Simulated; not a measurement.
System: LaEu2YSb4Pt4 (alloy), 24 atoms in the cell.

```xyz
24
Lattice="7.4048 -4.5908 0.0000 -7.4048 -4.5908 0.0000 0.0000 4.5908 -7.9199" Properties=species:S:1:pos:R:3 pbc="T T T"
Eu   -3.7491   -1.1282   -6.3410
Y     3.6598   -1.1431   -6.3455
La    0.0989    1.1410   -2.4021
Eu    0.0847   -3.4489   -2.3970
Eu   -0.0542   -1.1516   -5.5549
Y    -0.0454   -5.7503   -5.5194
Eu   -3.6564   -3.4338   -1.5420
La    3.7206   -3.4268   -1.5830
Pt   -1.4719   -3.4336   -7.2499
Pt   -1.4636    1.1197   -7.2325
Pt    2.2581    1.1241   -4.5909
Pt    2.1967   -3.4346   -4.6435
Pt   -2.2247   -1.1156   -3.3247
Pt   -2.2128   -5.7154   -3.3004
Pt    1.4613   -5.7466   -0.6644
Pt    1.4666   -1.1305   -0.6629
Sb   -2.2866   -3.4501   -4.6670
Sb   -2.3044    1.1537   -4.6395
Sb    1.3815    1.1522   -7.2165
Sb    1.3488   -3.4287   -7.2032
Sb    2.3198   -5.7543   -3.2340
Sb    2.3470   -1.1434   -3.2494
Sb   -1.3829   -1.1469   -0.7096
Sb   -1.3688   -5.7451   -0.6941
```

DFT PBEsol, scalar-relativistic, plane waves, PAW, spin-polarised, one k point, Γ, Gaussian smearing of 0.05 eV.

How will the Eu f shell be filled?

Counting eigenvalues over 0.6 as filled, Eu (atom A) has 7 filled f states (f⁷), 7 up and 0 down; the eigenvalues sum to 6.8; Eu (atom B) has 7 filled f states (f⁷), 7 up and 0 down; the eigenvalues sum to 6.8.

The run may have settled in a state above the lowest, so this need not be the ground state. The atoms aren't at rest in this cell (largest force 1.1 eV/Å), so the relaxed material can differ. The k mesh is coarse for this system. Spin-orbit coupling is left out, which matters for Pt and Eu.

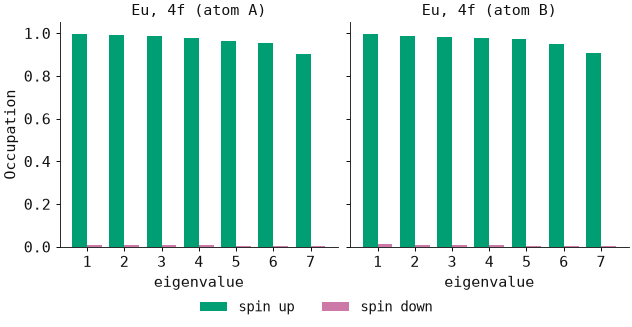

Eigenvalues of the local occupation matrix of the f shell, one panel for each unlike atom (Löwdin-orthogonalised atomic projectors).

Time and hardware: a run of the PBEsol single point behind this (24 atoms in its input) took 9.2 s on 8 threads of Arm Neoverse V2, with a peak memory of 1.3 GiB. The command was `dft run input.yaml --threads 8 --pin off --max-ram 14336MiB --backend cpu --events-out ev --progress --plain --runs-dir out`. The host was shared, so the time is rough. The program was a development build.
